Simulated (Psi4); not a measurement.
# C4H5N ((Z)-2-Butenenitrile): M06-2X/6-31G(d) (spherical functions)

What is the vertical singlet–triplet gap of C4H5N ((Z)-2-Butenenitrile) at M06-2X/6-31G* (spherical functions)? 

The results are computed with Psi4 1.11.

1 further run of the same task is left out (set aside as unsound or not needed). Runs told in other sessions of the task aren't counted.

**The experiment to reproduce.**

NIST CCCBDB quotes, for the gas: dipole moment 4.08 D.

The runs below are set against these values where they give the same quantity.

### Step 1. The molecule

The species is C4H5N (10 atoms), meant as a singlet with charge 0. As SMILES, `C/C=C\C#N`. Geometry: relaxed at PBE0-D4/def2-TZVP.

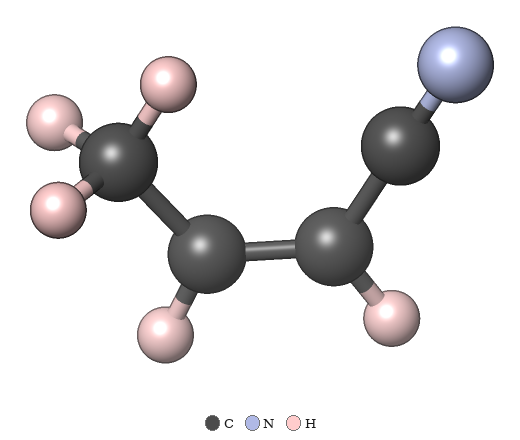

The structure, seen from a chosen angle (carbon dark grey, nitrogen light blue, hydrogen pink).

### Step 2. Energy and gradient at M06-2X/6-31G(d) (spherical functions)

c4h5n.in

```
memory 2200 mb

molecule system {
  0 1
  C     -0.874350    -0.903410     0.329390
  C      0.499540    -0.370780     0.490720
  C      1.000340     0.703190    -0.123930
  C      0.245920     1.488860    -1.037750
  N     -0.355550     2.133460    -1.780250
  H     -1.464900    -0.309790    -0.368830
  H     -0.841030    -1.937140    -0.028320
  H     -1.388710    -0.925420     1.295110
  H      1.158350    -0.903380     1.171210
  H      2.020400     1.024390     0.052650
  symmetry c1
  no_reorient
  no_com
}

set basis 6-31G*
set reference rks
set puream true
set e_convergence 1e-09
set d_convergence 1e-08
set scf_type pk
set dft_radial_points 99
set dft_spherical_points 590

E, wfn = gradient("m06-2x", return_wfn=True)
oeprop(wfn, "WIBERG_LOWDIN_INDICES", "DIPOLE", "MULLIKEN_CHARGES", title="M06-2X")
```

Started as:

```console
$ psi4 -n 1 c4h5n.in c4h5n.out
```

c4h5n.out:

```text
[...]
  Running in c1 symmetry.
[...]
  Nuclear repulsion =  142.540530378907960
[...]
  Multiplicity = 1
[...]
  Nalpha       = 18
  Nbeta        = 18
[...]
    Number of basis functions: 80
[...]
   @RKS iter   1:  -209.86233055849115   -6.50188e-01   7.45833e-03 ADIIS/DIIS
[...]
   @RKS iter  12:  -210.05038116834902   -6.93490e-12   8.45019e-09 DIIS
[...]
    Orbital Energies [Eh]
    ---------------------
    Doubly Occupied:
       1A    -14.761011     2A    -10.586887     3A    -10.584924
       4A    -10.581621     5A    -10.553163     6A     -1.011049
       7A     -0.928102     8A     -0.821345     9A     -0.703827
      10A     -0.588288    11A     -0.555750    12A     -0.503660
      13A     -0.466291    14A     -0.455012    15A     -0.435125
      16A     -0.428493    17A     -0.394005    18A     -0.327651
[...]
  @RKS Final Energy:  -210.05038116834902
   => Energetics <=
    Nuclear Repulsion Energy =            142.5405303789079596
    One-Electron Energy =                -563.7483336867891239
    Two-Electron Energy =                 225.7852137578101974
    DFT Exchange-Correlation Energy =     -14.6277916182780956
    Empirical Dispersion Energy =           0.0000000000000000
    VV10 Nonlocal Energy =                  0.0000000000000000
    Total Energy =                       -210.0503811683490198
[...]
  -Total Gradient:
     Atom            X                  Y                   Z
    ------   -----------------  -----------------  -----------------
       1        0.005444838252     0.003091853113    -0.000113755136
       2       -0.004240952400     0.000294458132    -0.001983050456
       3       -0.007172418482     0.002329440635    -0.004754240050
       4       -0.001265120700     0.001638954939    -0.001779571221
       5        0.007186222078    -0.007220307911     0.008502801894
       6        0.000598092275    -0.000843077348     0.000894132130
       7        0.000035259658     0.000692693412     0.000634011745
       8        0.000574431939    -0.000310696174    -0.000670903694
       9       -0.000502198081     0.000559958844    -0.000635390042
      10       -0.000713827980    -0.000219870269    -0.000127021869
[...]
 Multipole Moments:
 ------------------------------------------------------------------------------------
     Multipole            Electronic (a.u.)      Nuclear  (a.u.)        Total (a.u.)
 ------------------------------------------------------------------------------------
 L = 1.  Multiply by 2.5417464519 to convert [e a0] to [Debye]
 Dipole X            :         -3.6959943            4.2026753            0.5066810
 Dipole Y            :        -33.9715141           32.8624129           -1.1091012
 Dipole Z            :         24.4711964          -23.4124784            1.0587180
 Magnitude           :                                                    1.6148421
[...]
  Mulliken Charges: (a.u.)
   Center  Symbol    Alpha    Beta     Spin     Total
       1     C     3.27204  3.27204  0.00000 -0.54408
       2     C     3.04455  3.04455  0.00000 -0.08910
       3     C     3.08744  3.08744  0.00000 -0.17488
       4     C     2.92531  2.92531  0.00000  0.14938
       5     N     3.66143  3.66143  0.00000 -0.32287
       6     H     0.39829  0.39829  0.00000  0.20341
       7     H     0.40387  0.40387  0.00000  0.19226
       8     H     0.40388  0.40388  0.00000  0.19224
       9     H     0.40951  0.40951  0.00000  0.18097
      10     H     0.39367  0.39367  0.00000  0.21266
[...]
```

Wall time 29 s (1 thread of Intel Xeon 6975P-C (Granite Rapids), shared host); peak memory 1.2 GiB.

### Step 3. The triplet: a single-point energy at UM06-2X/6-31G(d) (spherical functions)

input.inp

```
memory 2200 MB

molecule {
  0 3
  C
  C 1 r2
  C 2 r3 1 a3
  C 3 r4 2 a4 1 d4
  N 4 r5 2 a5 3 d5
  H 1 r6 2 a6 3 d6
  H 1 r7 6 a7 2 d7
  H 1 r8 6 a8 7 d8
  H 2 r9 3 a9 4 d9
  H 3 r10 2 a10 9 d10

  r2 = 1.482328
  r3 = 1.334918
  a3 = 125.92165
  r4 = 1.421792
  a4 = 122.78213
  d4 = 0.00115
  r5 = 1.152641
  a5 = 153.01274
  d5 = 179.9997
  r6 = 1.09025
  a6 = 112.09218
  d6 = -0.03237
  r7 = 1.094379
  a7 = 108.75179
  d7 = -122.20939
  r8 = 1.094379
  a8 = 108.75359
  d8 = -115.57662
  r9 = 1.086628
  a9 = 117.07926
  d9 = 179.9989
  r10 = 1.083915
  a10 = 121.09438
  d10 = -0.00034
  units angstrom
  symmetry c1
  no_reorient
  no_com
}

set basis 6-31G*
set reference uks
set puream true
set e_convergence 1e-09
set d_convergence 1e-08
set scf_type pk
set dft_radial_points 99
set dft_spherical_points 590
set maxiter 100

e, wfn = energy("m06-2x", return_wfn=True)
oeprop(wfn, "MULLIKEN_CHARGES", "LOWDIN_CHARGES", "DIPOLE", title="M06-2X")
```

Started as:

```console
$ psi4 -n 1 input.inp input.out
```

input.out, shortened:

```text
[...]
  Running in c1 symmetry.
[...]
  Nuclear repulsion =  142.540547275758456
[...]
  Multiplicity = 3
[...]
  Nalpha       = 19
  Nbeta        = 17
[...]
    Number of basis functions: 80
[...]
   @UKS iter   1:  -209.70604001237703   -4.93897e-01   7.22623e-03 ADIIS/DIIS
[...]
   @UKS iter  17:  -209.90051791611793   -4.26326e-12   7.59114e-09 DIIS
[...]
   @S^2 Observed:                2.018905037E+00
[...]
  @UKS Final Energy:  -209.90051791611793
   => Energetics <=
    Nuclear Repulsion Energy =            142.5405472757584562
    One-Electron Energy =                -563.5233452615968872
    Two-Electron Energy =                 225.7121192743051949
    DFT Exchange-Correlation Energy =     -14.6298392045847105
    Empirical Dispersion Energy =           0.0000000000000000
    VV10 Nonlocal Energy =                  0.0000000000000000
    Total Energy =                       -209.9005179161179342
  UHF NO Occupations:
  HONO-2 :   17  A 1.9940534
  HONO-1 :   18  A 1.0000000
[...]
 Multipole Moments:
 ------------------------------------------------------------------------------------
     Multipole            Electronic (a.u.)      Nuclear  (a.u.)        Total (a.u.)
 ------------------------------------------------------------------------------------
 L = 1.  Multiply by 2.5417464519 to convert [e a0] to [Debye]
 Dipole X            :          0.0001336           -0.0001943           -0.0000607
 Dipole Y            :         -4.8875587            6.3737726            1.4862139
 Dipole Z            :          2.6503631           -2.3263557            0.3240074
 Magnitude           :                                                    1.5211221
[...]
  Mulliken Charges: (a.u.)
   Center  Symbol    Alpha    Beta     Spin     Total
       1     C     3.22992  3.30918 -0.07927 -0.53910
       2     C     3.57302  2.55635  1.01667 -0.12938
       3     C     3.47312  2.64459  0.82854 -0.11771
       4     C     2.84632  3.02066 -0.17434  0.13302
       5     N     3.87245  3.44545  0.42700 -0.31790
       6     H     0.40263  0.40202  0.00061  0.19535
       7     H     0.42610  0.38409  0.04201  0.18982
       8     H     0.42607  0.38412  0.04194  0.18981
       9     H     0.38481  0.44361 -0.05881  0.17158
      10     H     0.36557  0.40992 -0.04435  0.22451
[...]
```

It took 48 s on 1 thread of Intel Xeon 6975P-C (Granite Rapids), shared host; peak memory 1.2 GiB.

### Step 4. Results

Level: M06-2X/6-31G* (spherical functions).

| quantity | value |
| --- | --- |
| singlet: total energy | -210.05038 Eh |
| singlet: dipole moment | 4.10 D |
| singlet: HOMO energy | -8.92 eV |
| singlet: LUMO energy | -0.05 eV |
| singlet: HOMO–LUMO gap | 8.86 eV |
| singlet: largest force on an atom | 0.682 eV/Å |
| triplet: total energy | -209.90052 Eh |
| triplet: dipole moment | 3.87 D |
| triplet: HOMO energy (highest over α and β) | -4.92 eV |
| triplet: LUMO energy (lowest over α and β) | -3.70 eV |
| triplet: ⟨S²⟩ | 2.019 |
| vertical energy of the triplet above the singlet | 4.078 eV |

**Reading.** At this shape the triplet lies 4.08 eV (94 kcal/mol) above the singlet. The largest force (singlet) is 0.68 eV/Å: the shape isn't a stationary point for this species at this level. With no_com the log's rotational constants are taken about the origin, not the centre of mass, so they aren't the molecule's. Mulliken charges (singlet) run from -0.54 on C1 to +0.21 on H10. At M06-2X/6-31G*: The measured dipole moment is 4.08 D (NIST CCCBDB); the computed value is 0.02 D (0.6 %) too high. Mulliken charges (triplet) run from -0.54 on C1 to +0.22 on H10.
